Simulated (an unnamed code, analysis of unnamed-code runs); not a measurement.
# Migration in LaScO3 (Pnma): V_O hop (3.0 Å), charge 0

Wanted: path and barrier of a jump of O in LaScO3 (Pnma) at charge 0. The case: V_O hop (3.0 Å), in a cell of 40 host atoms with 1 O taken out.

Main program and level: unnamed code; plane-wave PAW DFT, PBE; nudged elastic band between two relaxed defect structures.

## (1) Starting point

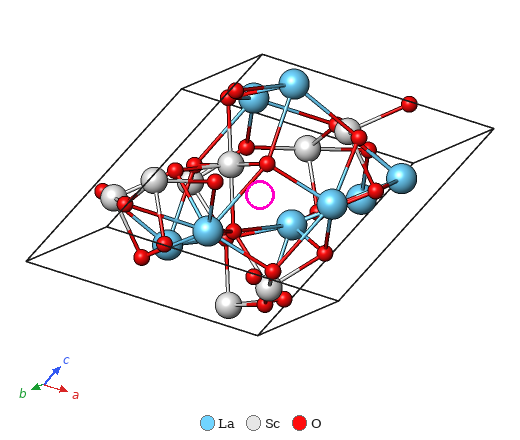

The cell as given, from a free direction (lanthanum blue, scandium white, oxygen red). A ring marks the middle of the ideal hop wherever no atom is near it. Bonds to atoms that aren't drawn are left out. Some periodic images of atoms are drawn too.

The cell holds 39 atoms: 8 La, 8 Sc and 23 O. Its edges and angles: a = 9.939 Å, b = 8.156 Å, c = 10.018 Å, α = 65.4°, β = 48.2°, γ = 66.4°. It derives from LaScO3 (space group Pnma). Nearest the centre at fractional (0.441, 0.258, 0.657): Sc11 at 1.47 Å, O34 at 1.52 Å, La2 at 2.18 Å, O24 at 2.55 Å, O32 at 2.63 Å, O18 at 2.78 Å, Sc10 at 3.08 Å, La6 at 3.19 Å.

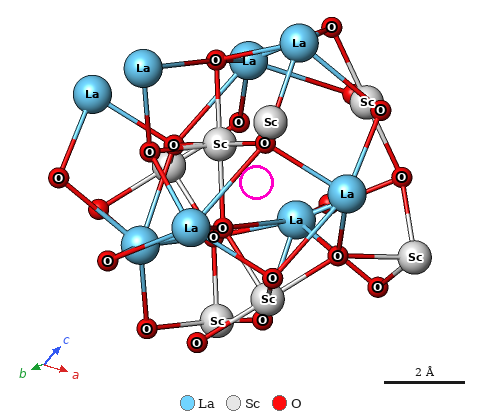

The atoms within 5 Å of the centre. A ring marks the middle of the ideal hop wherever no atom is near it.

The cell's shortest repeat is 8.2 Å.

## (2) Relaxation of the start point, charge 0

A barrier is counted from a minimum, so both ends are relaxed first. Small random displacements break the symmetry of the ideal sites, so that the defect can distort if it gains by it.

File q0.start/input.yaml:

```yaml
crystal:
  lattice:
    - [0.0, 8.14383348, 5.69789441]
    - [5.83496955, 0.0, 5.69789441]
    - [5.83496955, 8.14383348, 0.0]
  atoms:
    - { symbol: La, position: [0.15377151, 0.85806603, 0.09622849] }
    - { symbol: La, position: [0.65377151, 0.35806603, 0.59622849] }
    - { symbol: La, position: [0.35806603, 0.15377151, 0.39193397] }
    - { symbol: La, position: [0.85806603, 0.65377151, 0.89193397] }
    - { symbol: La, position: [0.14193397, 0.34622849, 0.10806603] }
    - { symbol: La, position: [0.64193397, 0.84622849, 0.60806603] }
    - { symbol: La, position: [0.34622849, 0.64193397, 0.40377151] }
    - { symbol: La, position: [0.84622849, 0.14193397, 0.90377151] }
    - { symbol: Sc, position: [0.25, 0.75, 0.75] }
    - { symbol: Sc, position: [0.75, 0.25, 0.25] }
    - { symbol: Sc, position: [0.25, 0.25, 0.75] }
    - { symbol: Sc, position: [0.75, 0.75, 0.25] }
    - { symbol: Sc, position: [0.0, 0.5, 0.5] }
    - { symbol: Sc, position: [0.5, 0.0, 0.0] }
    - { symbol: Sc, position: [0.0, 0.0, 0.5] }
    - { symbol: Sc, position: [0.5, 0.5, 0.0] }
    - { symbol: O, position: [0.30693376, 0.59194801, 0.94306624] }
    - { symbol: O, position: [0.80693376, 0.09194801, 0.44306624] }
    - { symbol: O, position: [0.09194801, 0.30693376, 0.65805199] }
    - { symbol: O, position: [0.59194801, 0.80693376, 0.15805199] }
    - { symbol: O, position: [0.90805199, 0.69306624, 0.34194801] }
    - { symbol: O, position: [0.19306624, 0.90805199, 0.55693376] }
    - { symbol: O, position: [0.69306624, 0.40805199, 0.05693376] }
    - { symbol: O, position: [0.17650896, 0.52702004, 0.76964742] }
    - { symbol: O, position: [0.67650896, 0.02702004, 0.26964742] }
    - { symbol: O, position: [0.02702004, 0.17650896, 0.02682359] }
    - { symbol: O, position: [0.52702004, 0.67650896, 0.52682359] }
    - { symbol: O, position: [0.27682359, 0.51964742, 0.27702004] }
    - { symbol: O, position: [0.77682359, 0.01964742, 0.77702004] }
    - { symbol: O, position: [0.01964742, 0.27682359, 0.42650896] }
    - { symbol: O, position: [0.51964742, 0.77682359, 0.92650896] }
    - { symbol: O, position: [0.32349104, 0.97297996, 0.73035258] }
    - { symbol: O, position: [0.82349104, 0.47297996, 0.23035258] }
    - { symbol: O, position: [0.47297996, 0.32349104, 0.47317641] }
    - { symbol: O, position: [0.97297996, 0.82349104, 0.97317641] }
    - { symbol: O, position: [0.22317641, 0.98035258, 0.22297996] }
    - { symbol: O, position: [0.72317641, 0.48035258, 0.72297996] }
    - { symbol: O, position: [0.48035258, 0.22317641, 0.07349104] }
    - { symbol: O, position: [0.98035258, 0.72317641, 0.57349104] }
basis:
  ecutwfc: 420
  xc_grid: 2
hamiltonian:
  xc: pbe
kpoints:
  mp_grid: { grid: [1, 1, 1] }
scf:
  occupations: { method: fixed }
  max_iter: 60
output:
  forces: true
relax:
  f_tol: 0.015
  max_steps: 70
  random_displacement: { amplitude: 0.03, seed: 666 }
```

Launch:

```console
dft run input.yaml --threads 4 --pin off --max-ram 7536MiB --backend cpu --events-out ev --progress --plain --runs-dir out
```

Numbers of over 12 decimals in the logs are rounded to 6 here.

The log of the run:

```text
[... repeated set-up lines and file paths are left out, and long positions are rounded to six places ...]
The last accepted step is kept in <dir> (removed where the run ends without a failure and the disk answers)
Engine: dft, aarch64-unknown-linux-gnu
Pseudopotentials: kind: paw
Pseudopotential: La, paw, valence charge 11, recommended cutoff 420 eV (normal), La.paw
Pseudopotential: Sc, paw, valence charge 11, recommended cutoff 420 eV (normal), Sc.paw
Pseudopotential: O, paw, valence charge 6, recommended cutoff 420 eV (normal), O.paw
Functional definition: PBE
  parameter kappa = 0.804
  parameter beta = 0.066725
  exchange = pbe_x(kappa = kappa, mu = beta*pi^2/3)
  correlation = pbe_c(beta = beta)
Crystal: 39 atoms, lattice volume = 541.517 Å³
Basis set: ecut = 420 eV, 10651 PW (Γ), exchange–correlation on 144×120×144 points (8 copies of the dense FFT grid, shifted against one another)
Bands: 196, of which v1, the nominal top of the filled ones, is band 157 counted from 1 (156 counted from 0)
Symmetry: 1 space group operations
k-points: 1
Non-local potential: La, projectors of the file, l = 0: 3, l = 1: 2, l = 2: 2, l = 3: 3
Non-local potential: Sc, projectors of the file, l = 0: 3, l = 1: 2, l = 2: 3, l = 3: 1
Non-local potential: O, projectors of the file, l = 0: 2, l = 1: 2, l = 2: 1
PAW form: soft (Blöchl's): semilocal exchange-correlation on the pseudo side does not see the compensation charge
PAW one-centre angular grid: La, 590 points (default); XC on 64 Gauss nodes
PAW one-centre angular grid: Sc, 590 points (default); XC on 64 Gauss nodes
PAW one-centre angular grid: O, 110 points (default); XC on 64 Gauss nodes
Initial density: superposition of atomic densities (neutral atoms: chi_scale 0, normalization atom), corrected by the library's trained network
Initial wavefunctions: pseudopotential atomic-orbital guess
Functional: x = pbe(κ = 0.804, μ = 0.219515), c = pbe(β = 0.066725)
SCF iter   1: F=—  HF=-80214.385386 eV  |F-HF|=—  |Δ(HF+E_count)|=         —  Δρ=5.01e-3  dr2=1.83e-1  ethr=1.77e-3  ⟨swp⟩=4.0  Hψ=668  notcnv=0  defer=36
preconditioner: auto → Resta (q_TF=auto, 2.491 Å⁻¹)  ε∞=5.5  [insulator: Δε(μ)=1.247 eV  Ē_g=11.521 eV  n_scr=130 (ndim 8)  ℏωp=24.4 eV  f_vac=0.000  ε∞_Penn≈5.5]
SCF iter   2: F=—  HF=-80214.352817 eV  |F-HF|=—  |Δ(HF+E_count)|=   3.26e-2  Δρ=2.60e-3  dr2=4.81e-2  ethr=5.83e-5  ⟨swp⟩=3.0  Hψ=289  notcnv=0  defer=37
SCF iter   3: F=—  HF=-80214.346105 eV  |F-HF|=—  |Δ(HF+E_count)|=   6.71e-3  Δρ=1.41e-3  dr2=1.37e-2  ethr=1.53e-5  ⟨swp⟩=4.0  Hψ=279  notcnv=0  defer=37
SCF iter   4: F=—  HF=-80214.343242 eV  |F-HF|=—  |Δ(HF+E_count)|=   2.86e-3  Δρ=3.32e-4  dr2=8.79e-4  ethr=4.38e-6  ⟨swp⟩=3.0  Hψ=310  notcnv=0  defer=37
SCF iter   5: F=—  HF=-80214.342409 eV  |F-HF|=—  |Δ(HF+E_count)|=   8.34e-4  Δρ=9.93e-5  dr2=6.05e-5  ethr=2.80e-7  ⟨swp⟩=3.0  Hψ=351  notcnv=0  defer=37
SCF iter   6: F=—  HF=-80214.342420 eV  |F-HF|=—  |Δ(HF+E_count)|=   1.12e-5  Δρ=6.51e-5  dr2=2.10e-5  ethr=1.93e-8  ⟨swp⟩=3.0  Hψ=322  notcnv=0  defer=37
SCF iter   7: F=-80214.342416 eV  HF=-80214.342417 eV  |F-HF|=1.31e-6  |Δ(HF+E_count)|=   2.39e-6  Δρ=2.35e-5  dr2=2.75e-6  ethr=1.79e-9  ⟨swp⟩=4.0  Hψ=806  notcnv=0
SCF 1 converged in 7 iterations: F = -80214.342416 eV  dr2 = 2.75e-6
  greatest PAW one-centre occupation: 0.998 electrons in one spin orbital (limit 2), on the Sc atom at site 15 (counted from 0), in its partial waves of l = 0
relax step   1: F+E_penalty+E_count = -80214.34241603 eV  Δ(F+E_penalty+E_count) = +0.000e0 eV  max|allowed force component| = 6.435e-1 eV/Å  Δτ_max = 0.0000 Å  (7 SCF iters, dr2 threshold 5.63e-6 eV, accepted)
[... the SCF cycles and remarks between the steps are left out from here to the last step ...]
relax step   2: F+E_penalty+E_count = -80214.36756330 eV  Δ(F+E_penalty+E_count) = -2.515e-2 eV  max|allowed force component| = 8.972e-1 eV/Å  Δτ_max = 0.1952 Å  (7 SCF iters, dr2 threshold 2.59e-5 eV, accepted)
relax step   3: F+E_penalty+E_count = -80214.64140038 eV  Δ(F+E_penalty+E_count) = -2.738e-1 eV  max|allowed force component| = 1.555e-1 eV/Å  Δτ_max = 0.1199 Å  (5 SCF iters, dr2 threshold 5.03e-5 eV, accepted)
relax step   4: F+E_penalty+E_count = -80214.64159256 eV  Δ(F+E_penalty+E_count) = -1.922e-4 eV  max|allowed force component| = 1.192e-1 eV/Å  Δτ_max = 0.0902 Å  (8 SCF iters, dr2 threshold 1.51e-6 eV, accepted)
relax step   5: F+E_penalty+E_count = -80214.65917923 eV  Δ(F+E_penalty+E_count) = -1.759e-2 eV  max|allowed force component| = 3.884e-2 eV/Å  Δτ_max = 0.0515 Å  (7 SCF iters, dr2 threshold 8.88e-7 eV, accepted)
relax step   6: F+E_penalty+E_count = -80214.65963436 eV  Δ(F+E_penalty+E_count) = -4.551e-4 eV  max|allowed force component| = 2.291e-2 eV/Å  Δτ_max = 0.0182 Å  (7 SCF iters, accepted)
SCF iter   1: F=—  HF=-80214.660865 eV  |F-HF|=—  |Δ(HF+E_count)|=         —  Δρ=3.77e-4  dr2=6.44e-4  ethr=2.69e-6  ⟨swp⟩=3.0  Hψ=333  notcnv=0  defer=37
SCF iter   2: F=—  HF=-80214.660819 eV  |F-HF|=—  |Δ(HF+E_count)|=   4.64e-5  Δρ=2.07e-4  dr2=2.12e-4  ethr=2.05e-7  ⟨swp⟩=2.0  Hψ=271  notcnv=0  defer=36
SCF iter   3: F=—  HF=-80214.660810 eV  |F-HF|=—  |Δ(HF+E_count)|=   9.11e-6  Δρ=1.34e-4  dr2=8.70e-5  ethr=6.77e-8  ⟨swp⟩=2.0  Hψ=280  notcnv=0  defer=32
SCF iter   4: F=—  HF=-80214.660081 eV  |F-HF|=—  |Δ(HF+E_count)|=   7.28e-4  Δρ=2.10e-5  dr2=1.97e-6  ethr=2.77e-8  ⟨swp⟩=2.0  Hψ=279  notcnv=0  defer=32
SCF iter   5: F=—  HF=-80214.660082 eV  |F-HF|=—  |Δ(HF+E_count)|=   5.36e-7  Δρ=5.84e-6  dr2=1.42e-7  ethr=6.28e-10  ⟨swp⟩=2.0  Hψ=234  notcnv=0  defer=32
SCF iter   6: F=-80214.660082 eV  HF=-80214.660082 eV  |F-HF|=1.23e-8  |Δ(HF+E_count)|=   1.01e-7  Δρ=2.50e-6  dr2=2.88e-8  ethr=3.18e-11  ⟨swp⟩=5.0  Hψ=662  notcnv=0
SCF 7 converged in 6 iterations: F = -80214.660082 eV  dr2 = 2.88e-8
relax step   7: F+E_penalty+E_count = -80214.66008201 eV  Δ(F+E_penalty+E_count) = -4.477e-4 eV  max|allowed force component| = 3.726e-3 eV/Å  Δτ_max = 0.0103 Å  (6 SCF iters, accepted)
SCF converged after 6 iterations
Free energy (F): -80214.660082 eV
Harris-Foulkes:  -80214.660082 eV  (|F-HF|=1.23e-8)
Internal energy: -80214.660082 eV  (E = F + TS)
E sigma→0 (E₀):  -80214.660082 eV
Fermi energy:    12.514742 eV
--- Per-component energies (eV) ---
  E_band       = -1035.227006
  E_kinetic    = 7686.664439
  E_local      = -15793.015123  (includes V_loc(G=0)·N_el)
  E_nonlocal   = 2499.106333
  E_hartree    = 5618.799891
  E_xc         = -3678.564275
  E_vxc        = -4421.548334  (∫ρ·V_xc dr)
  E_paw        = -54602.782186  (= ΣΔE_a)
  E_vpaw       = -2244.096136  (= ΣTr[D̂ρ^β])
  E_aug_tail   = 0.056304  (compensation charges beyond the density's cutoff)
  E_ewald      = -21944.925465
  E_smearing   = -0.000000  (= −TS)
  E_closure    = 0.000000  (closes the sum)
  Σ components = -80214.660082   (vs F -80214.660082, Δ=0.00e0)
--- Forces (eV/Å), atoms counted from 1 ---
  atom   1  La     0.00030828     0.00027080    -0.00015105
  atom   2  La     0.00366496    -0.00031138    -0.00108490
  atom   3  La    -0.00282223     0.00121874    -0.00119454
  atom   4  La    -0.00304899    -0.00181908    -0.00051924
  atom   5  La     0.00096465     0.00006239     0.00034766
  atom   6  La     0.00002285    -0.00054001     0.00303068
  atom   7  La    -0.00103639    -0.00003849     0.00128446
  atom   8  La    -0.00070168    -0.00028334     0.00121638
  atom   9  Sc     0.00043682    -0.00097802    -0.00231978
  atom  10  Sc    -0.00198127    -0.00372580    -0.00071473
  atom  11  Sc    -0.00004443    -0.00043996     0.00271347
  atom  12  Sc     0.00014820    -0.00018720     0.00044553
  atom  13  Sc     0.00010574     0.00080420     0.00007795
  atom  14  Sc    -0.00039368     0.00019710     0.00283361
  atom  15  Sc    -0.00278923     0.00343573    -0.00111812
  atom  16  Sc     0.00007265     0.00069641    -0.00249694
  atom  17  O      0.00111470     0.00002437     0.00112596
  atom  18  O      0.00154758     0.00071552    -0.00160236
  atom  19  O      0.00001510    -0.00030183    -0.00151400
  atom  20  O      0.00039706     0.00022670    -0.00209511
  atom  21  O      0.00134990    -0.00028760    -0.00137742
  atom  22  O      0.00079162    -0.00074236     0.00059980
  atom  23  O      0.00020223     0.00139701    -0.00000065
  atom  24  O     -0.00102389     0.00159442     0.00103715
  atom  25  O      0.00071538     0.00093046     0.00261880
  atom  26  O     -0.00149039     0.00115624    -0.00004331
  atom  27  O     -0.00020277     0.00062903    -0.00107674
  atom  28  O     -0.00113321    -0.00089604    -0.00109879
  atom  29  O      0.00194425     0.00029352     0.00000041
  atom  30  O      0.00155459    -0.00045417     0.00064103
  atom  31  O     -0.00033205     0.00001780    -0.00143166
  atom  32  O     -0.00068029    -0.00013777    -0.00071014
  atom  33  O      0.00186051     0.00063607     0.00054468
  atom  34  O      0.00244966    -0.00059968     0.00049639
  atom  35  O     -0.00131935     0.00098546    -0.00019338
  atom  36  O     -0.00116675    -0.00110267    -0.00016904
  atom  37  O      0.00099091    -0.00040058    -0.00093038
  atom  38  O     -0.00083116    -0.00113645     0.00102413
  atom  39  O      0.00033388    -0.00090542     0.00180009
  max |Σ_I F_I| component: 6.21e-6 eV/Å
--- Relaxed structure (7 steps of the walk, 7 accepted, 0 SCFs on fresh bases) ---
  F+E_penalty+E_count = -80214.66008201 eV   max|allowed force component| = 3.726e-3 eV/Å
  atoms:
    - { symbol: La, position: [0.159569, 0.865220, 0.090190] }
    - { symbol: La, position: [0.659257, 0.357027, 0.590518] }
    - { symbol: La, position: [0.352938, 0.154790, 0.391619] }
    - { symbol: La, position: [0.858130, 0.649565, 0.896845] }
    - { symbol: La, position: [0.137432, 0.344117, 0.112325] }
    - { symbol: La, position: [0.638162, 0.855807, 0.611611] }
    - { symbol: La, position: [0.348645, 0.636706, 0.408675] }
    - { symbol: La, position: [0.841102, 0.144256, 0.901114] }
    - { symbol: Sc, position: [0.250024, 0.748234, 0.752166] }
    - { symbol: Sc, position: [0.748493, 0.249823, 0.248456] }
    - { symbol: Sc, position: [0.243286, 0.249899, 0.750784] }
    - { symbol: Sc, position: [0.751517, 0.752004, 0.250910] }
    - { symbol: Sc, position: [-0.001141, 0.504681, 0.498236] }
    - { symbol: Sc, position: [0.498974, -0.005785, 0.006486] }
    - { symbol: Sc, position: [0.001312, -0.002975, 0.501275] }
    - { symbol: Sc, position: [0.497601, 0.500667, -0.000258] }
    - { symbol: O, position: [0.301643, 0.592614, 0.948121] }
    - { symbol: O, position: [0.814228, 0.094205, 0.435526] }
    - { symbol: O, position: [0.091960, 0.306495, 0.658297] }
    - { symbol: O, position: [0.591468, 0.806992, 0.157796] }
    - { symbol: O, position: [0.907802, 0.696113, 0.341960] }
    - { symbol: O, position: [0.193876, 0.904343, 0.556679] }
    - { symbol: O, position: [0.693074, 0.405136, 0.055890] }
    - { symbol: O, position: [0.176074, 0.521949, 0.775105] }
    - { symbol: O, position: [0.670618, 0.030809, 0.268891] }
    - { symbol: O, position: [0.030125, 0.178129, 0.028250] }
    - { symbol: O, position: [0.525880, 0.672490, 0.526369] }
    - { symbol: O, position: [0.280977, 0.516070, 0.281555] }
    - { symbol: O, position: [0.769048, 0.032831, 0.771075] }
    - { symbol: O, position: [0.027590, 0.274045, 0.426677] }
    - { symbol: O, position: [0.520634, 0.774663, 0.926629] }
    - { symbol: O, position: [0.323094, 0.972136, 0.729201] }
    - { symbol: O, position: [0.823062, 0.478542, 0.222181] }
    - { symbol: O, position: [0.478663, 0.323151, 0.480708] }
    - { symbol: O, position: [0.968184, 0.828812, 0.968798] }
    - { symbol: O, position: [0.221514, 0.986765, 0.219618] }
    - { symbol: O, position: [0.723411, 0.474968, 0.723863] }
    - { symbol: O, position: [0.474659, 0.223377, 0.073681] }
    - { symbol: O, position: [0.980874, 0.720581, 0.579135] }
```

Elapsed: 30 s, on 4 threads of Arm Neoverse N1, shared host; peak memory 0.76 GiB; 1.9 min of CPU time.

Step by step:

```tsv
step	energy less that of the first step (eV)	largest force component (eV/Å)
1	0.0000	0.6435
2	-0.0251	0.8972
3	-0.2990	0.1555
4	-0.2992	0.1192
5	-0.3168	0.0388
6	-0.3172	0.0229
7	-0.3177	0.0037
```

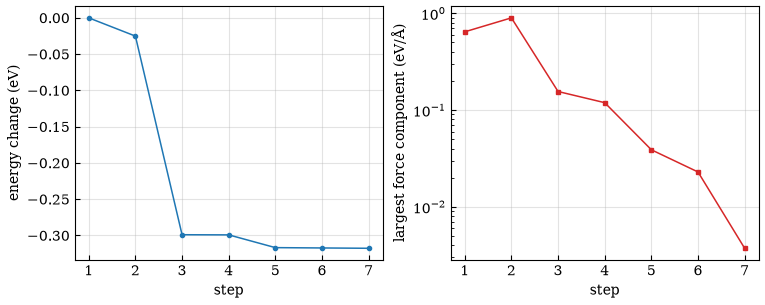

Energy and largest force along the relaxation.

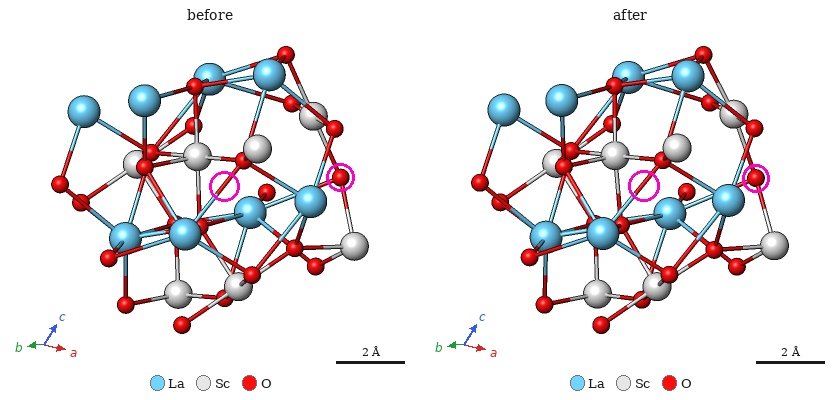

Before and after: the atoms that start within 5 Å of the centre. O29, which moves most, is ringed if it is among them. A ring with no atom in it marks the middle of the ideal hop.

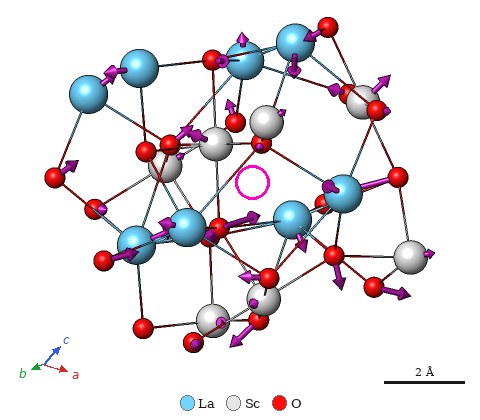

Displacements in the relaxation from the typed sites near the centre, exaggerated, the mean shift taken out; the longest in the cell stands for 0.12 Å. A ring marks the middle of the ideal hop wherever no atom is near it.

The atoms that moved most (Å, from the sites as typed, ahead of the random displacement, the mean shift of all atoms taken out):

```tsv
atom	dx	dy	dz	length
O29	0.039	-0.110	0.032	0.121
O34	0.039	0.110	0.031	0.120
La6	0.073	0.000	0.034	0.081
O33	-0.018	-0.068	0.030	0.077
O30	-0.018	0.068	0.030	0.077
La1	0.003	0.000	0.075	0.075
O35	0.002	-0.073	0.004	0.073
O28	0.002	0.073	0.004	0.073
```

Final coordinates:

```xyz
39
Lattice="0.0000 8.1438 5.6979 5.8350 0.0000 5.6979 5.8350 8.1438 0.0000" Properties=species:S:1:pos:R:3 pbc="T T T"
La    5.5748    2.0340    5.8391
La    5.5289   10.1780    5.7907
La    3.1883    6.0635    2.8930
La    9.0233   14.2922    8.5907
La    2.6633    2.0340    2.7438
La    8.5623   10.1779    8.5125
La    6.0998    6.1675    5.6144
La    6.0997   14.1883    5.6145
Sc    8.7548    8.1617    5.6880
Sc    2.9074    8.1190    5.6883
Sc    5.8390    8.0955    2.8101
Sc    5.8520    8.1636    8.5669
Sc    5.8520    4.0483    2.8691
Sc    0.0041    4.1164    2.8101
Sc    2.9076    4.0930   -0.0095
Sc    2.9199    4.0503    5.6880
O     8.9901   10.1779    5.0954
O     3.0910   10.1778    5.1762
O     5.6295    6.1100    2.2704
O     5.6295    6.1019    7.9683
O     6.0571   10.1779    9.1389
O     8.5250    6.1124    6.2575
O     2.6901    6.0994    6.2575
O     7.5683    7.7462    3.9773
O     1.7487    7.6512    3.9967
O     1.2042    0.4754    1.1866
O     6.9953    8.5693    6.8282
O     4.6541    4.5812    4.5415
O     4.6908   12.5425    4.5690
O     4.0887    3.6995    1.7187
O     9.9270   11.7863    7.3805
O     9.9273    8.5697    7.3801
O     4.0887    8.5123    7.4164
O     4.6905    7.8130    4.5687
O    10.4890   15.7745   10.2391
O     7.0392    3.5925    6.8846
O     6.9951   11.7864    6.8282
O     1.7333    4.4656    3.9773
O     7.5838   12.7045    9.6947
```

Neighbours of O34 at the end:

```tsv
atom	distance (Å)
Sc11	2.119
Sc10	2.128
La7	2.406
La2	2.791
La3	2.850
O18	2.919
O24	2.939
O33	2.993
O25	3.001
O19	3.011
O32	3.043
```

This step gave:

- free energy: -80214.6601 eV
- largest move from the ideal geometry of this structure, a common shift of the far atoms taken out: 0.1206 Å

The relaxation gained 0.318 eV and ended with a largest force component of 0.0037 eV/Å.

(Continued in part 2 of 4.)

[Logs are printed without paths, hosts, clocks, repeated set-up lines and the standing remarks that a program may print on its own settings, such as how far it seeks lower states.]

[Hosts, paths, dates, database ids (printed as entryN), source tags and the programs' standing remarks are cut or masked in the printed files.]
